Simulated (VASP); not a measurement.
# Core-hole spectrum of CuRhO2, part 2 of 3

What does the core hole do to the absorption edge in CuRhO2? The cell has space group R-3m. The start is a cell from a database of measured crystal structures.

VASP 6.6.1, plane waves and PAW; the level of theory is named at each step.

Still holding for the runs below: The magnetic state follows from one typed start and may not be the lowest.

So far: Starting point; Supercell without a hole.

The database entry behind the starting cell differs from later determinations by our own check (c about 0.4 % long), so it need not match the best structure at ambient conditions.

## Step 3: L2,3 edge, Wyckoff site Cu a, full hole

This step: supercell core-hole method, LDA, full hole, spin-polarised from a ferromagnetic start; plane waves and PAW (Cu, Rh_pv, Cu, O) (VASP 6.6.1).

One core electron is taken from the first atom, which POSCAR lists as a species of its own, and NELECT stays that of the neutral valence shell, so the cell is charged against a background. NBANDS covers the range above the edge. The first density still holds the charge taken from the core, which is what the BRMIX lines of the log report.

The input, INCAR:

```
SYSTEM = CuRhO2
PREC = Accurate
ENCUT = 400
EDIFF = 1E-06
NELM = 100
ISMEAR = 0
SIGMA = 0.05
LREAL = .FALSE.
ALGO = Normal
GGA = CA
NBANDS = 184
ISPIN = 2
MAGMOM = 1 0 0 0 0 1 1 1 0 0 0 0 0 0 0 0
LASPH = .TRUE.
LMAXMIX = 4
LWAVE = .FALSE.
LCHARG = .FALSE.
KPAR = 4
ICORELEVEL = 2
CLNT = 1
CLN = 2
CLL = 1
CLZ = 1
CH_LSPEC = .TRUE.
CH_NEDOS = 1500
CH_SIGMA = 0.5
NELECT = 152
```

The input, POSCAR:

```
CuRhO2
1.0
   -6.1500000000      0.0000000000      0.0000000000
    3.0750000000     -5.3260562334      0.0000000000
   -3.0750000000     -1.7753520778      5.7216666667
Cu Rh Cu O
1 4 3 8
Direct
    0.5000000000      0.5000000000      0.0000000000
    0.5000000000      0.0000000000      0.5000000000
    0.5000000000      0.5000000000      0.5000000000
    0.0000000000      0.0000000000      0.5000000000
    0.0000000000      0.5000000000      0.5000000000
    0.5000000000      0.0000000000      0.0000000000
    0.0000000000      0.5000000000      0.0000000000
    0.0000000000      0.0000000000      0.0000000000
    0.7220000000      0.6110000000      0.6670000000
    0.7220000000      0.1110000000      0.6670000000
    0.2220000000      0.6110000000      0.6670000000
    0.2220000000      0.1110000000      0.6670000000
    0.2780000000      0.3890000000      0.3330000000
    0.2780000000      0.8890000000      0.3330000000
    0.7780000000      0.3890000000      0.3330000000
    0.7780000000      0.8890000000      0.3330000000
```

The input, KPOINTS:

```
Automatic mesh
0
Gamma
4 3 3
0 0 0
```

The projector-augmented-wave data sets are Cu, Rh_pv, Cu and O (PBE family, release 64).

Launch:

```console
$ mpirun -np 8 vasp_std
```

Output:

```text
[banner, memory and clock lines left out]
running    8 mpi-ranks, on    1 nodes
 distrk:  each k-point on    2 cores,    4 groups
 distr:  one band on    1 cores,    2 groups

 POSCAR found type information on POSCAR CuRhCuO
 POSCAR found :  4 types and      16 ions
|                                                                             |
|           W    W    AA    RRRRR   N    N  II  N    N   GGGG   !!!           |
|           W    W   A  A   R    R  NN   N  II  NN   N  G    G  !!!           |
|           W    W  A    A  R    R  N N  N  II  N N  N  G       !!!           |
|           W WW W  AAAAAA  RRRRR   N  N N  II  N  N N  G  GGG   !            |
|           WW  WW  A    A  R   R   N   NN  II  N   NN  G    G                |
|           W    W  A    A  R    R  N    N  II  N    N   GGGG   !!!           |
|                                                                             |
|     For optimal performance we recommend to set                             |
|       NCORE = 2 up to number-of-cores-per-socket                            |
|     NCORE specifies how many cores store one orbital (NPAR=cpu/NCORE).      |
|     This setting can greatly improve the performance of VASP for DFT.       |
|     The default, NCORE=1 might be grossly inefficient on modern             |
|     multi-core architectures or massively parallel machines. Do your        |
|     Unfortunately you need to use the default for GW and RPA                |
|     calculations (for HF NCORE is supported but not extensively tested      |
|     yet).                                                                   |
|                                                                             |

 [... a notice as in an earlier step ...]

 LDA part: xc-table for (Slater(with rela. corr.)+CA(PZ))
 , standard interpolation
 [... a notice as in an earlier step ...]

 POSCAR, INCAR and KPOINTS ok, starting setup
 FFT: planning ... GRIDC
 FFT: planning ... GRID_SOFT
 FFT: planning ... GRID
 WAVECAR not read
 entering main loop
       N       E                     dE             d eps       ncg     rms          rms(c)
DAV:   1     0.145860403936E+04    0.14586E+04   -0.48517E+04 16504   0.968E+02
DAV:   2    -0.172422164075E+03   -0.16310E+04   -0.14184E+04 14080   0.317E+02
DAV:   3    -0.413134598785E+03   -0.24071E+03   -0.21362E+03 15000   0.117E+02
DAV:   4    -0.425246450267E+03   -0.12112E+02   -0.11911E+02 17200   0.289E+01
DAV:   5    -0.425449424553E+03   -0.20297E+00   -0.20282E+00 16680   0.418E+00BRMIX: very serious problems
 the old and the new charge density differ
 old charge density:   153.00000 new  152.00000
BRMIX: very serious problems
 the old and the new charge density differ
 old charge density:   153.00000 new  152.00000
BRMIX: very serious problems
 the old and the new charge density differ
 old charge density:   153.00000 new  152.00000
BRMIX: very serious problems
 the old and the new charge density differ
 old charge density:   153.00000 new  152.00000
    0.617E+01
DAV:   6    -0.423536366089E+03    0.19131E+01   -0.57238E+01 19816   0.868E+01    0.325E+01
DAV:   7    -0.404411968561E+03    0.19124E+02   -0.27666E+01 19400   0.627E+01    0.191E+01
DAV:   8    -0.405194723546E+03   -0.78275E+00   -0.59661E+00 20384   0.168E+01    0.117E+01
DAV:   9    -0.404917011494E+03    0.27771E+00   -0.59267E+00 19712   0.285E+01    0.735E+00
DAV:  10    -0.404150171078E+03    0.76684E+00   -0.59308E-01 20200   0.997E+00    0.195E+00
DAV:  11    -0.404103505429E+03    0.46666E-01   -0.11159E-01 23040   0.271E+00    0.523E-01
DAV:  12    -0.404103707795E+03   -0.20237E-03   -0.25285E-02 20480   0.603E-01    0.252E-01
DAV:  13    -0.404103053750E+03    0.65404E-03   -0.14319E-03 18672   0.221E-01    0.124E-01
DAV:  14    -0.404102955804E+03    0.97946E-04   -0.28379E-04 21072   0.106E-01    0.555E-02
DAV:  15    -0.404102936372E+03    0.19432E-04   -0.72162E-05 23800   0.708E-02    0.179E-02
DAV:  16    -0.404102938573E+03   -0.22007E-05   -0.22979E-05 17712   0.164E-02    0.102E-02
DAV:  17    -0.404102937617E+03    0.95606E-06   -0.30565E-06 15960   0.195E-02
   1 F= -.40410294E+03 E0= -.40410294E+03  d E =-.621943E-09  mag=     0.0000
 Starting Core_Hole_Spec
 Ending Core_Hole_Spec
```

Elapsed: 1.7 min, on 8 MPI ranks of AMD EPYC 9R45, shared host; peak memory 3.2 GiB.

From OUTCAR (step 3):

```text
NELECT = 152

 ion  position               nearest neighbor table
   1  0.500  0.500  0.000-   9 1.91  13 1.91
   2  0.500  0.000  0.500-  12 2.02  16 2.02  14 2.02  10 2.02  15 2.02  11 2.02   4 3.08   4 3.08
                             5 3.08   3 3.08   3 3.08   5 3.08
   3  0.500  0.500  0.500-  11 2.02  15 2.02  13 2.02   9 2.02  12 2.02  16 2.02   5 3.08   5 3.08
                             2 3.08   2 3.08   4 3.08   4 3.08
   4  0.000  0.000  0.500-  10 2.02  14 2.02  12 2.02  16 2.02   9 2.02  13 2.02   2 3.08   2 3.08
                             5 3.08   5 3.08   3 3.08   3 3.08
   5  0.000  0.500  0.500-   9 2.02  13 2.02  11 2.02  15 2.02  14 2.02  10 2.02   3 3.08   3 3.08
                             4 3.08   4 3.08   2 3.08   2 3.08
   6  0.500  0.000  0.000-  10 1.91  14 1.91
   7  0.000  0.500  0.000-  11 1.91  15 1.91
   8  0.000  0.000  0.000-  12 1.91  16 1.91
   9  0.722  0.611  0.667-   1 1.91   5 2.02   3 2.02   4 2.02
  10  0.722  0.111  0.667-   6 1.91   4 2.02   2 2.02   5 2.02
  11  0.222  0.611  0.667-   7 1.91   3 2.02   5 2.02   2 2.02
  12  0.222  0.111  0.667-   8 1.91   2 2.02   4 2.02   3 2.02
  13  0.278  0.389  0.333-   1 1.91   5 2.02   3 2.02   4 2.02
  14  0.278  0.889  0.333-   6 1.91   4 2.02   2 2.02   5 2.02
  15  0.778  0.389  0.333-   7 1.91   3 2.02   5 2.02   2 2.02
  16  0.778  0.889  0.333-   8 1.91   2 2.02   4 2.02   3 2.02

 Found     19 irreducible k-points:

   k-points           NKPTS =     19   k-points in BZ     NKDIM =     19   number of bands    NBANDS=    184

 the core state eigenenergies are
   1-  1s  -8951.8570  2s  -1110.8620  2p   -973.6953  3s   -115.7067  3p    -72.9031

   2-  1s -23025.2621  2s  -3330.4735  2p  -2983.5561  3s   -587.6399  3p   -473.6354
       3d   -291.4996  4s    -72.8470
   3-  1s -23025.2559  2s  -3330.4653  2p  -2983.5478  3s   -587.6391  3p   -473.6345
       3d   -291.4979  4s    -72.8616
   4-  1s -23025.2559  2s  -3330.4653  2p  -2983.5478  3s   -587.6391  3p   -473.6345
       3d   -291.4979  4s    -72.8616
   5-  1s -23025.2559  2s  -3330.4653  2p  -2983.5478  3s   -587.6391  3p   -473.6345
       3d   -291.4979  4s    -72.8616
   6-  1s  -8842.5679  2s  -1054.7527  2p   -909.2292  3s   -106.1767  3p    -63.5346

   7-  1s  -8842.5679  2s  -1054.7527  2p   -909.2292  3s   -106.1767  3p    -63.5346

   8-  1s  -8842.5679  2s  -1054.7527  2p   -909.2292  3s   -106.1767  3p    -63.5346

   9-  1s   -501.7625
  10-  1s   -501.6955
  11-  1s   -501.6955
  12-  1s   -501.6955
  13-  1s   -501.7625
  14-  1s   -501.6955
  15-  1s   -501.6955
  16-  1s   -501.6955

 E-fermi :   6.0874

 spin component 1
 k-point     1 :       0.0000    0.0000    0.0000
  band No.  band energies     occupation
    ...
     72       5.0738      1.00000
     73       5.1274      1.00000
     74       5.3553      1.00000
     75       5.5437      1.00000
     76       5.5437      1.00000
     77       7.2129      0.00000
     78       7.5703      0.00000
     79       7.7260      0.00000
     80       7.7260      0.00000
     81       7.9605      0.00000
    ...

 k-point     2 :       0.2500    0.0000   -0.0000
  band No.  band energies     occupation
    ...
     72       5.2358      1.00000
     73       5.3089      1.00000
     74       5.4077      1.00000
     75       5.5146      1.00000
     76       5.5857      1.00000
     77       6.6381      0.00000
     78       7.2941      0.00000
     79       7.3029      0.00000
     80       7.5118      0.00000
     81       8.3788      0.00000
    ...

 k-point     3 :       0.5000    0.0000   -0.0000
  band No.  band energies     occupation
    ...
     72       5.4019      1.00000
     73       5.5266      1.00000
     74       5.5277      1.00000
     75       5.6577      1.00000
     76       5.6766      1.00000
     77       6.8050      0.00000
     78       7.3679      0.00000
     79       7.4099      0.00000
     80       7.5305      0.00000
     81       7.9125      0.00000
    ...

 k-point     4 :       0.0000    0.3333    0.0000
  band No.  band energies     occupation
    ...
     72       5.2162      1.00000
     73       5.3132      1.00000
     74       5.4050      1.00000
     75       5.5571      1.00000
     76       5.5830      1.00000
     77       6.2840      0.00000
     78       7.2036      0.00000
     79       7.3996      0.00000
     80       7.4560      0.00000
     81       8.2965      0.00000
    ...

  Total      -21.2312685    -21.2312685    -32.6638255     -0.0000000      0.0000000      0.0000000
  in kB     -181.5027080   -181.5027080   -279.2378033     -0.0000000      0.0000000      0.0000000
  external PRESSURE =    -214.0810731 kB  Pullay stress =       0.0000000 kB

 POSITION                                       TOTAL-FORCE (eV/Angst)
 -----------------------------------------------------------------------------------
     -1.53750     -2.66303      0.00000        -0.000000      0.000000      0.000000
     -4.61250     -0.88768      2.86083        -0.000000      0.000000      0.000000
     -3.07500     -3.55070      2.86083        -0.000000      0.000000      0.000000
     -1.53750     -0.88768      2.86083        -0.000000      0.000000      0.000000
      0.00000     -3.55070      2.86083        -0.000000      0.000000      0.000000
     -3.07500      0.00000      0.00000        -0.000000      0.000000      0.000000
      1.53750     -2.66303      0.00000        -0.000000      0.000000      0.000000
      0.00000      0.00000      0.00000        -0.000000      0.000000      0.000000
     -4.61250     -4.43838      3.81635         0.000000     -0.000000      0.460518
     -6.15000     -1.77535      3.81635         0.071249      0.041136      1.225344
     -1.53750     -4.43838      3.81635        -0.000000     -0.082272      1.225344
     -3.07500     -1.77535      3.81635        -0.071249      0.041136      1.225344
     -1.53750     -2.66303      1.90532        -0.000000      0.000000     -0.460518
      0.00000     -5.32606      1.90532        -0.071249     -0.041136     -1.225344
     -4.61250     -2.66303      1.90532         0.000000      0.082272     -1.225344
     -3.07500     -5.32606      1.90532         0.071249     -0.041136     -1.225344
 -----------------------------------------------------------------------------------
    total drift:                                0.000000     -0.000000      0.000000

  FREE ENERGIE OF THE ION-ELECTRON SYSTEM (eV)
  ---------------------------------------------------
  free  energy   TOTEN  =      -404.1029376169 eV

  energy  without entropy=     -404.1029376163  energy(sigma->0) =     -404.10293762

[... 7 parts as in an earlier step ...]

[... 7 further parts left out ...]
```

Numbers from this step:

```
free energy (TOTEN) : -404.1029 eV
Fermi energy        : 6.087 eV
```

The imaginary dielectric function times 10^5 has structure finer than the step of the table below, so its rows give means over 2.5 eV, whole bins alone (the curve runs from 919 to 964 eV). Peaks (eV: height): xx 923.91: 6.31, 928.56: 6.74, 931.96: 5.73, 943.03: 13.1, 948.18: 11.2; zz 923.91: 6.34, 934.22: 5.85, 938.00: 5.64, 943.03: 9.25, 948.43: 15.7, 951.08: 11.0.

Smoothed further by a Gaussian, to a width of roughly 1 to 1.2 eV in all; heights scale with one over the cell volume; the energy axis is the program's own, and the fall at its high end is where NBANDS ends. Imaginary dielectric function times 10^5 against photon energy; means over each step:

```csv
photon energy (eV),xx,zz
922.5,1.73,1.88
925.0,4.79,5.16
927.5,3.84,0.551
930.0,5.00,0.756
932.5,5.16,3.42
935.0,4.47,4.40
937.5,4.39,4.41
940.0,5.86,5.62
942.5,11.5,8.33
945.0,8.43,5.62
947.5,9.02,10.9
950.0,8.85,10.6
952.5,5.27,9.05
955.0,4.76,6.69
957.5,1.09,1.48
960.0,4.0e-5,5.9e-5
```

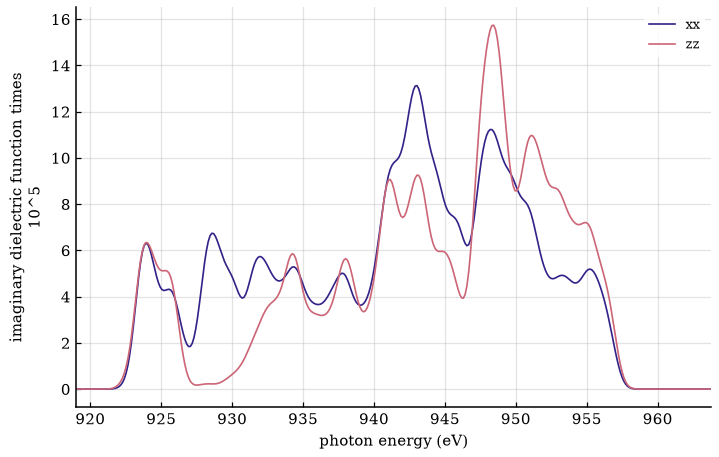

Imaginary dielectric function times 10^5 against photon energy.

The smoothed xx curve reaches a tenth of its top at about 923 eV.

(Continued in part 3 of 3.)

[Lines on the potential files, build, host, timing and source positions are cut from VASP's logs without a mark.]

[Logs are printed without paths, hosts, clocks, repeated set-up lines and the standing remarks that a program may print on its own settings, such as how far it seeks lower states.]

[Hosts, paths, dates, database ids (printed as entryN), source tags and the programs' standing remarks are cut or masked in the printed files.]
